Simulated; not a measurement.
# Sr2CuO3: parallel and opposed starts

Does Sr2CuO3 prefer parallel or opposed moments?

Method: PBE with U = 6 eV on Cu d; plane-wave spin-polarised DFT, collinear, PAW, self-consistent single point; PAW set soft_1.

**1. The structure**

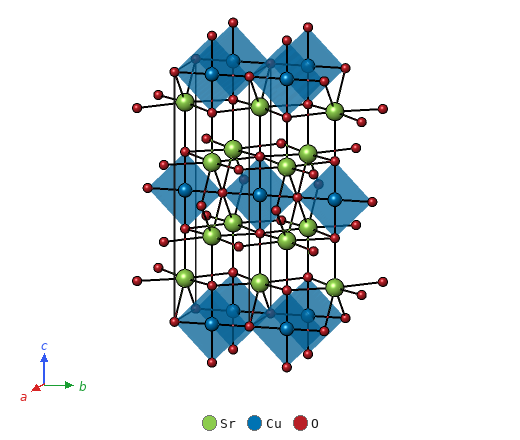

The cell as given, slightly off an axis (strontium green, copper blue, oxygen red). 1×2×1 cells are drawn. This picture shows the conventional cell, with its axes. Some periodic images of atoms are drawn too.

**2. Order 1, typed as ferro +**

A self-consistent run from these starting moments shows which magnetic state they lead to.

All moments start parallel, the simplest order.

input.yaml reads:

```yaml
crystal:
  lattice:
    - [-1.7425, 1.956, 6.344]
    - [1.7425, -1.956, 6.344]
    - [1.7425, 1.956, -6.344]
  atoms:
    - { symbol: Sr, position: [0.1476, 0.6476, 0.5] }
    - { symbol: Sr, position: [0.8524, 0.3524, 0.5] }
    - { symbol: Cu, position: [0.5, 0.0, 0.5], spin: 1.0 }
    - { symbol: O, position: [0.346, 0.846, 0.5] }
    - { symbol: O, position: [0.654, 0.154, 0.5] }
    - { symbol: O, position: [0.0, 0.0, 0.0] }
magnetization:
  spin_polarized: true
kpoints:
  mp_grid: { grid: [10, 10, 10] }
hamiltonian:
  xc: pbe
  hubbard:
    sites: [{ species: Cu, l: d, u_eff: 6.0 }]
    projectors: ortho-atomic
  pseudopotentials: { kind: paw, paw: { folder: soft_1 } }
scf:
  occupations: { method: fermi_dirac, width: 0.05 }
checkpoint:
  write: ground.run
  compress: false
  write_wavefunctions: false
  write_every: 100000
output:
  write_density: true
  write_potential: true
  elf: true
  volumetric_format: npy
```

On the command line:

```
> dft run input.yaml --threads 4 --pin off --max-ram 15360MiB --backend cpu --events-out ev --progress --plain --runs-dir out
```

Numbers of over 12 decimals in the logs are rounded to 6 here.

What it wrote:

```text
basis.fft_grid_basis auto: the FFT boxes are laid along the combinations [[1, -1, 0], [0, 1, 0], [0, 1, 1]] of the cell's own vectors, 5.239, 6.864 and 3.485 Å long. The dense box has 36×48×24 points. Along the cell's own vectors, as sized, it would have 48×48×48, 2.67 times as many. Of the 8 symmetry operations that the crystal satisfies within crystal.symmetry.tolerance (time reversal apart; of a slab, those that k [...]
Engine: dft, aarch64-unknown-linux-gnu
Pseudopotentials: kind: paw
Pseudopotential: Sr, paw, valence charge 10, recommended cutoff 420 eV (normal), soft_1/Sr.paw
Pseudopotential: Cu, paw, valence charge 19, recommended cutoff 420 eV (normal), soft_1/Cu.paw
Pseudopotential: O, paw, valence charge 6, recommended cutoff 420 eV (normal), soft_1/O.paw
Functional definition: PBE
  parameter kappa = 0.804
  parameter beta = 0.066725
  exchange = pbe_x(kappa = kappa, mu = beta*pi^2/3)
  correlation = pbe_c(beta = beta)
Crystal: 6 atoms, lattice volume = 86.490 Å³
Basis set: ecut = 420 eV, 1699 PW (Γ), FFT grids on a1−a2, a2, a2+a3
Bands: 35, of which v1, the nominal top of the filled ones, is band 29 counted from 1 (28 counted from 0)
Symmetry: 8 space group operations
Space group: Immm (ITA 71), of the structure as read, at distance tolerance 4.4e-5 Å
Magnetic group: BNS 71.533 (UNI 631), of the structure as read, at distance tolerance 4.4e-5 Å
k-points: 171 of 1000
Non-local potential: Sr, projectors of the file, l = 0: 3, l = 1: 2, l = 2: 2
Non-local potential: Cu, projectors of the file, l = 0: 3, l = 1: 2, l = 2: 3, l = 3: 1
Non-local potential: O, projectors of the file, l = 0: 2, l = 1: 2, l = 2: 1
PAW form: soft (Blöchl's): semilocal exchange-correlation on the pseudo side does not see the compensation charge
PAW one-centre angular grid: Sr, 110 points (default); XC on 64 Gauss nodes
PAW one-centre angular grid: Cu, 590 points (default); XC on 64 Gauss nodes
PAW one-centre angular grid: O, 110 points (default); XC on 64 Gauss nodes
Initial density: superposition of atomic densities (chi_scale 0.1, normalization cell, long waves kept (reshape's long-wave potential 0.08 eV rms))
Starting moments: Σ|m| = 1 μB on 1 of 6 sites
Initial wavefunctions: pseudopotential atomic-orbital guess
Functional: x = pbe(κ = 0.804, μ = 0.219515), c = pbe(β = 0.066725)
SCF iter   1: F=—  HF=-15421.511173 eV  |F-HF|=—  |Δ(HF+E_count)|=         —  Δρ=7.64e-2 (↑7.64e-2 ↓4.12e-2)  dr2=9.39e0  dr2_m=1.05e0  M=0.332 μB ∫|m|=0.427 μB  β_m=0.30  ethr=3.10e-3  ⟨swp⟩=9.8  Hψ=66376  notcnv=0
preconditioner: auto → Kerker (q_TF=auto, 2.545 Å⁻¹)  [metal: Δε(μ)=0.004 eV  Ē_g=12.898 eV  σ=0.050 eV  W_gap=0.02  n_scr=24 (ndim 8)  ℏωp=26.8 eV  f_vac=0.000  D(μ)=1.07/eV (n_scr^D=2)]
spin=Collinear: Kerker preconditioning applied to the charge; magnetization (m = ρ↑ − ρ↓) channel mixes plain (no charge-response kernel on spin).
SCF iter   2: F=—  HF=-15420.601630 eV  |F-HF|=—  |Δ(HF+E_count)|=   9.10e-1  Δρ=4.16e-2 (↑4.16e-2 ↓3.19e-2)  dr2=3.47e0  dr2_m=6.35e-1  M=0.330 μB ∫|m|=0.389 μB  β_m=0.30  ethr=3.10e-3  ⟨swp⟩=2.8  Hψ=21796  notcnv=0  defer=450
SCF iter   3: F=—  HF=-15420.147194 eV  |F-HF|=—  |Δ(HF+E_count)|=   4.54e-1  Δρ=2.88e-2 (↑2.88e-2 ↓1.76e-2)  dr2=1.67e0  dr2_m=2.88e-1  M=0.367 μB ∫|m|=0.418 μB  β_m=0.30  ethr=3.10e-3  ⟨swp⟩=3.1  Hψ=18353  notcnv=0  defer=450
SCF iter   4: F=—  HF=-15419.871171 eV  |F-HF|=—  |Δ(HF+E_count)|=   2.76e-1  Δρ=1.93e-2 (↑1.56e-2 ↓1.93e-2)  dr2=5.58e-1  dr2_m=1.81e-1  M=0.354 μB ∫|m|=0.396 μB  β_m=0.30  ethr=2.94e-3  ⟨swp⟩=2.8  Hψ=16218  notcnv=0  defer=471
SCF iter   5: F=—  HF=-15419.736764 eV  |F-HF|=—  |Δ(HF+E_count)|=   1.34e-1  Δρ=2.12e-2 (↑8.97e-3 ↓2.12e-2)  dr2=1.65e-1  dr2_m=1.44e-1  M=0.306 μB ∫|m|=0.343 μB  β_m=0.30  ethr=9.79e-4  ⟨swp⟩=3.4  Hψ=23597  notcnv=0  defer=476
SCF iter   6: F=—  HF=-15419.782552 eV  |F-HF|=—  |Δ(HF+E_count)|=   4.58e-2  Δρ=1.26e-2 (↑8.01e-3 ↓1.26e-2)  dr2=3.90e-2  dr2_m=8.14e-2  M=0.293 μB ∫|m|=0.329 μB  β_m=0.30  ethr=2.90e-4  ⟨swp⟩=2.8  Hψ=20444  notcnv=0  defer=474
SCF iter   7: F=—  HF=-15419.771299 eV  |F-HF|=—  |Δ(HF+E_count)|=   1.13e-2  Δρ=8.33e-3 (↑8.08e-3 ↓8.33e-3)  dr2=9.91e-3  dr2_m=5.16e-2  M=0.273 μB ∫|m|=0.307 μB  β_m=0.30  ethr=6.84e-5  ⟨swp⟩=2.4  Hψ=17248  notcnv=0  defer=474
SCF iter   8: F=—  HF=-15419.784393 eV  |F-HF|=—  |Δ(HF+E_count)|=   1.31e-2  Δρ=8.16e-3 (↑8.16e-3 ↓3.60e-3)  dr2=1.27e-2  dr2_m=2.66e-2  M=0.269 μB ∫|m|=0.302 μB  β_m=0.30  ethr=1.74e-5  ⟨swp⟩=2.0  Hψ=23134  notcnv=0  defer=474
SCF iter   9: F=—  HF=-15419.787891 eV  |F-HF|=—  |Δ(HF+E_count)|=   3.50e-3  Δρ=6.80e-3 (↑6.80e-3 ↓2.62e-3)  dr2=1.16e-2  dr2_m=1.72e-2  M=0.255 μB ∫|m|=0.287 μB  β_m=0.30  ethr=1.74e-5  ⟨swp⟩=2.0  Hψ=17460  notcnv=0  defer=474
Mixer restart at iter 9: flushing history
spin-set hold released at iteration 9 (site moments contracting): the magnetisation degrees of freedom join the quasi-Newton model from the next iteration; the mixer history was flushed
[...]
SCF iter  16: F=—  HF=-15419.815313 eV  |F-HF|=—  |Δ(HF+E_count)|=   3.41e-4  Δρ=1.93e-4 (↑1.20e-4 ↓1.93e-4)  dr2=1.18e-5  dr2_m=1.54e-5  M=-0.000 μB ∫|m|=0.002 μB  β_m=0.97  ethr=3.00e-7  ⟨swp⟩=2.0  Hψ=17024  notcnv=0  defer=474
SCF iter  17: F=—  HF=-15419.815318 eV  |F-HF|=—  |Δ(HF+E_count)|=   5.20e-6  Δρ=4.09e-5 (↑3.97e-5 ↓4.09e-5)  dr2=1.98e-6  dr2_m=7.38e-7  M=-0.000 μB ∫|m|=0.000 μB  β_m=0.84  ethr=2.06e-8  ⟨swp⟩=2.0  Hψ=18123  notcnv=0  defer=474
SCF iter  18: F=—  HF=-15419.815318 eV  |F-HF|=—  |Δ(HF+E_count)|=   8.26e-8  Δρ=1.56e-5 (↑1.38e-5 ↓1.56e-5)  dr2=3.03e-7  dr2_m=1.52e-7  M=-0.000 μB ∫|m|=0.000 μB  β_m=0.91  ethr=3.47e-9  ⟨swp⟩=2.0  Hψ=17935  notcnv=0  defer=474
SCF iter  19: F=—  HF=-15419.815318 eV  |F-HF|=—  |Δ(HF+E_count)|=   3.70e-8  Δρ=2.25e-5 (↑1.44e-5 ↓2.25e-5)  dr2=2.28e-7  dr2_m=2.54e-7  M=0.000 μB ∫|m|=0.000 μB  β_m=0.95  ethr=5.31e-10  ⟨swp⟩=2.2  Hψ=19146  notcnv=0  defer=474
SCF iter  20: F=—  HF=-15419.815318 eV  |F-HF|=—  |Δ(HF+E_count)|=   1.35e-7  Δρ=1.08e-5 (↑5.28e-6 ↓1.08e-5)  dr2=1.03e-7  dr2_m=3.59e-8  M=0.000 μB ∫|m|=0.000 μB  β_m=0.76  ethr=3.99e-10  ⟨swp⟩=1.8  Hψ=12717  notcnv=0  defer=474
iter 21 did not close the SCF: its close was put off for a magnetic moment that had not settled (scf_convergence_deferred on its scf_iter line)
SCF iter  21: F=-15419.815318 eV  HF=-15419.815318 eV  |F-HF|=1.26e-7  |Δ(HF+E_count)|=   3.60e-8  Δρ=7.38e-6 (↑7.38e-6 ↓6.23e-6)  dr2=8.75e-8  dr2_m=1.06e-9  M=0.000 μB ∫|m|=0.000 μB  β_m=0.54  ethr=1.75e-10  ⟨swp⟩=11.9  Hψ=40079  notcnv=0
iter 22 did not close the SCF: its close was put off for a magnetic moment that had not settled (scf_convergence_deferred on its scf_iter line)
SCF iter  22: F=-15419.815318 eV  HF=-15419.815318 eV  |F-HF|=5.45e-9  |Δ(HF+E_count)|=   2.61e-8  Δρ=1.60e-6 (↑1.50e-6 ↓1.60e-6)  dr2=4.25e-9  dr2_m=7.86e-11  M=0.000 μB ∫|m|=0.000 μB  β_m=0.77  ethr=1.54e-10  ⟨swp⟩=1.0  Hψ=33726  notcnv=0
SCF iter  23: F=-15419.815318 eV  HF=-15419.815318 eV  |F-HF|=4.73e-11  |Δ(HF+E_count)|=   1.24e-9  Δρ=2.89e-7 (↑2.89e-7 ↓2.39e-7)  dr2=1.75e-10  dr2_m=7.18e-12  M=0.000 μB ∫|m|=0.000 μB  ethr=7.46e-12  ⟨swp⟩=1.0  Hψ=34152  notcnv=0
SCF 1 converged in 23 iterations: F = -15419.815318 eV  dr2 = 1.75e-10
  greatest PAW one-centre occupation: 1.000 electrons in one spin orbital (limit 2), on the Cu atom at site 2 (counted from 0), in its partial waves of l = 0
WARN: the starting moments were not kept: the SCF closed with an absolute magnetisation of 2.7e-6 μB, where they sum to 1 μB in size (1 site). That is at most 0.1 of that sum. Measured as dr2_m measures the in/out step, that magnetisation stands 4.2e-12 eV from none, at or under the dr2_threshold of 1.0e-7 eV: it is no larger than a step whose dr2_m would equal this threshold. The system may hold no moment; this SCF  [...]
SCF converged after 23 iterations
Magnetization: 0.0000 μB (28.5000 up, 28.5000 down)
Absolute magnetization: 0.0000 μB (∫|ρ↑−ρ↓|, with the PAW one-centre terms)
Spin contamination: 0.0000 ħ² per cell (⟨S²⟩ above its minimum at these occupations)
Per-site moments (μB) at R_I (Å): [(-6.221574816719039e-8, 1.038386), (-6.221574820626812e-8, 1.038386), (1.0020105237365219e-6, 0.8060052), (1.9936666754668554e-7, 0.806005), (1.993666674728569e-7, 0.8060052), (-4.7606521071302145e-9, 0.80685)]
Free energy (F): -15419.815318 eV
Harris-Foulkes:  -15419.815318 eV  (|F-HF|=4.73e-11)
Internal energy: -15419.814170 eV  (E = F + TS)
E sigma→0 (E₀):  -15419.814744 eV
Entropy (-TS):   -0.001148 eV (-0.191 meV/atom)
Fermi energy:    10.058809 eV
--- Per-component energies (eV) ---
  E_band       = -582.194857
  E_kinetic    = 1236.839908
  E_local      = -8578.323227  (includes V_loc(G=0)·N_el)
  E_nonlocal   = 1517.545424
  E_hartree    = 3451.445469
  E_xc         = -638.345099
  E_vxc        = -679.572410  (∫ρ·V_xc dr)
  E_hubbard    = 1.063181  (on-site DFT+U / exact-exchange correction)
  E_vhub       = -26.629558  (the Hubbard potential's part of the band-sum identity)
  E_paw        = -7682.923497  (= ΣΔE_a)
  E_vpaw       = -954.949900  (= ΣTr[D̂ρ^β])
  E_aug_tail   = 0.003429  (compensation charges beyond the density's cutoff)
  E_ewald      = -4727.119759
  E_smearing   = -0.001148  (= −TS)
  E_closure    = 0.000000  (closes the sum)
  Σ components = -15419.815318   (vs F -15419.815318, Δ=0.00e0)
--- Band table (eV; the first three rows and the last of 342) ---
  k-point 0 ↑: bands = [... 25 lower, 8.4314, 8.4907, 8.6034, 8.6871, 11.9913, 13.4522, 14.1659, 15.8783, ... 2 higher]
  k-point 1 ↑: bands = [... 25 lower, 8.3806, 8.4494, 8.5509, 8.9900, 12.3609, 13.7937, 14.5847, 15.8653, ... 2 higher]
  k-point 2 ↑: bands = [... 25 lower, 8.2687, 8.3470, 8.4929, 9.7095, 13.1214, 14.5106, 15.1825, 15.9024, ... 2 higher]
  k-point 170 ↓: bands = [... 25 lower, 8.3637, 8.4207, 8.6885, 8.8094, 12.6278, 14.1754, 14.2333, 15.1996, ... 2 higher]
Occupation matrices written to <dir>
```

Wall time 43 s (4 threads of Arm Neoverse V1, shared host); peak memory 1 GiB; 2.8 min of CPU time.

The column dr2 measures how far the density is from self-consistency, as an energy; F and HF (Harris–Foulkes) agree once it is small.

The site moment vanishes on all atoms.

The run ends non-magnetic by the rule used here (no moment over 0.15 μB; the largest is 0.000).

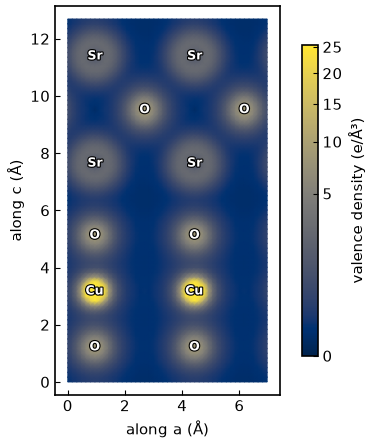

Valence density in the ac plane of the conventional cell at fractional y = 0.500, with atoms of Sr and Cu and O within 0.2 Å of it. It is the smooth field of the valence electrons, not physical close to the nuclei. The map starts off the cell's origin, so that atoms lie inside it. The colour scale is stretched toward low values.

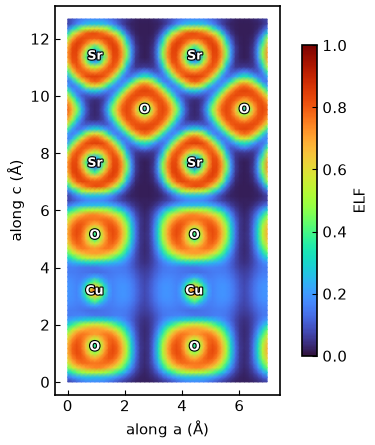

ELF in the ac plane of the conventional cell at fractional y = 0.500, with atoms of Sr and Cu and O within 0.2 Å of it. It is the smooth field of the valence electrons, not physical close to the nuclei. The map starts off the cell's origin, so that atoms lie inside it.

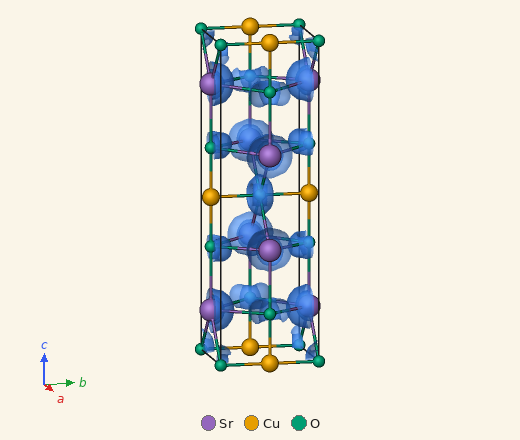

Surface of ELF = 0.78.

**3. Run 2 (antiferro q=(0,1/2,1/2) +−)**

Wavevectors q are in fractions of the reciprocal vectors of the first cell as typed.

Now an order with opposed moments, at the same cutoff and smearing.

The cell is doubled to 12 atoms to hold this order.

input.yaml, the sections that differ from step 2:

```yaml
crystal:
  lattice:
    - [-1.7425, 1.956, 6.344]
    - [3.485, -3.912, 12.688]
    - [3.485, 0.0, 0.0]
  atoms:
    - { symbol: Sr, position: [0.1476, 0.0738, 0.5] }
    - { symbol: Sr, position: [0.1476, 0.5738, 0.5] }
    - { symbol: Sr, position: [0.8524, 0.9262, 0.5] }
    - { symbol: Sr, position: [0.8524, 0.4262, 0.5] }
    - { symbol: Cu, position: [0.5, 0.75, 0.5], spin: 1.0 }
    - { symbol: Cu, position: [0.5, 0.25, 0.5], spin: -1.0 }
    - { symbol: O, position: [0.346, 0.173, 0.5] }
    - { symbol: O, position: [0.346, 0.673, 0.5] }
    - { symbol: O, position: [0.654, 0.827, 0.5] }
    - { symbol: O, position: [0.654, 0.327, 0.5] }
    - { symbol: O, position: [0.0, 0.0, 0.0] }
    - { symbol: O, position: [0.0, 0.5, 0.0] }
kpoints:
  mp_grid: { grid: [10, 5, 10] }
# magnetization, hamiltonian, scf, checkpoint: as in step 2
# output: removed
```

What it wrote:

```text
[...]
Crystal: 12 atoms, lattice volume = 172.980 Å³
Basis set: ecut = 420 eV, 3379 PW (Γ)
Bands: 70, of which v1, the nominal top of the filled ones, is band 57 counted from 1 (56 counted from 0)
Symmetry: 4 space group operations
[...]
k-points: 141 of 500
[...]
Starting moments: Σ|m| = 2 μB on 2 of 12 sites
Starting magnetic order: antiferromagnet; a translation exchanges its spin sublattices: spin-degenerate at every k-point
[...]
SCF iter   1: F=—  HF=-30843.170423 eV  |F-HF|=—  |Δ(HF+E_count)|=         —  Δρ=5.81e-2 (↑5.81e-2 ↓5.81e-2)  dr2=1.91e1  dr2_m=1.40e0  M=0.000 μB ∫|m|=1.194 μB  β_m=0.30  ethr=3.10e-3  ⟨swp⟩=9.0  Hψ=50259  notcnv=0  defer=179
[...]
spin=Collinear: Resta preconditioning applied to the charge; magnetization (m = ρ↑ − ρ↓) channel mixes plain (no charge-response kernel on spin).
SCF iter   2: F=—  HF=-30840.734642 eV  |F-HF|=—  |Δ(HF+E_count)|=    2.44e0  Δρ=3.19e-2 (↑3.19e-2 ↓3.19e-2)  dr2=4.74e0  dr2_m=9.20e-1  M=0.000 μB ∫|m|=1.139 μB  β_m=0.30  ethr=3.10e-3  ⟨swp⟩=3.1  Hψ=17272  notcnv=0  defer=741
[...]
SCF iter  20: F=-30839.776578 eV  HF=-30839.776578 eV  |F-HF|=3.59e-9  |Δ(HF+E_count)|=   1.77e-8  Δρ=1.08e-6 (↑1.08e-6 ↓1.08e-6)  dr2=8.75e-9  dr2_m=4.52e-11  M=0.000 μB ∫|m|=1.417 μB  ethr=2.73e-11  ⟨swp⟩=1.0  Hψ=25132  notcnv=0
SCF 1 converged in 20 iterations: F = -30839.776578 eV  dr2 = 8.75e-9
[...]
SCF converged after 20 iterations
Magnetization: 0.0000 μB (57.0000 up, 57.0000 down)
Absolute magnetization: 1.4012 μB (∫|ρ↑−ρ↓|, with the PAW one-centre terms)
[...]
Per-site moments (μB) at R_I (Å): [(-0.00271164, 1.03838592), (0.00271164, 1.03838592), (0.00271164, 1.03838592), (-0.00271164, 1.03838592), (0.412337, 0.806005), (-0.412337, 0.806005), (-0.068741, 0.806005), (0.068741, 0.806005), (0.068741, 0.806005), (-0.068741, 0.806005), (6.940409734994233e-17, 0.80685), (-6.561052408391648e-17, 0.80685)]
Free energy (F): -30839.776578 eV
[...]
Internal energy: -30839.776576 eV  (E = F + TS)
E sigma→0 (E₀):  -30839.776577 eV
Entropy (-TS):   -0.000001 eV (-0.000 meV/atom)
Fermi energy:    10.076463 eV
[...]
Occupation matrices written to <dir>
```

Elapsed: 62 s, on 4 threads; peak memory 2.5 GiB.

Site moment by atom:

| atom | site moment (μB) |
| --- | --- |
| Sr1 | -0.003 |
| Sr2 | 0.003 |
| Sr3 | 0.003 |
| Sr4 | -0.003 |
| Cu5 | 0.412 |
| Cu6 | -0.412 |
| O7 | -0.069 |
| O8 | 0.069 |
| O9 | 0.069 |
| O10 | -0.069 |
| O11 | 0.000 |
| O12 | 0.000 |

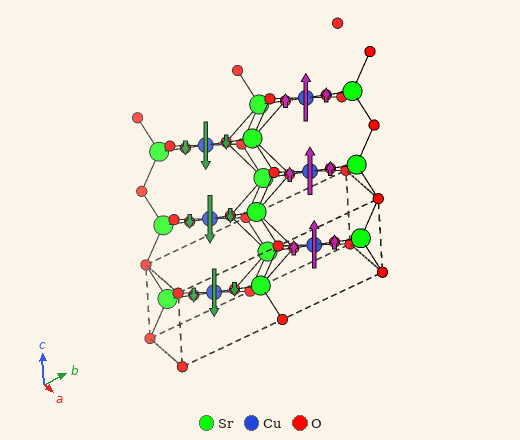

Site moment as arrows, the longest 0.412 μB. Up and down stand for the sign. Arrows give size and sign along the axis of quantisation, drawn up and down the page. Each arrow also spans its atom, so small moments look longer than they are. The two directions have two colours. Bonds to atoms that aren't drawn are left out. 1×1×3 cells are drawn. Some periodic images of atoms are drawn too.

The run ends antiferromagnetic, with moments up to 0.412 μB, 12.2 meV an atom below the first run in free energy.

(Continued in part 2 of 2.)

[Logs and program files are shortened in this print: banners, set-up blocks, solver, clock and traceback lines can be left out without a mark of their own.]

[Logs are printed without paths, hosts, clocks, repeated set-up lines and the standing remarks that a program may print on its own settings, such as how far it seeks lower states.]

[Hosts, paths, dates, database ids (printed as entryN), source tags and the programs' standing remarks are cut or masked in the printed files.]

[Where a cell is said to come from a database of computed structures, the database is the Materials Project.]
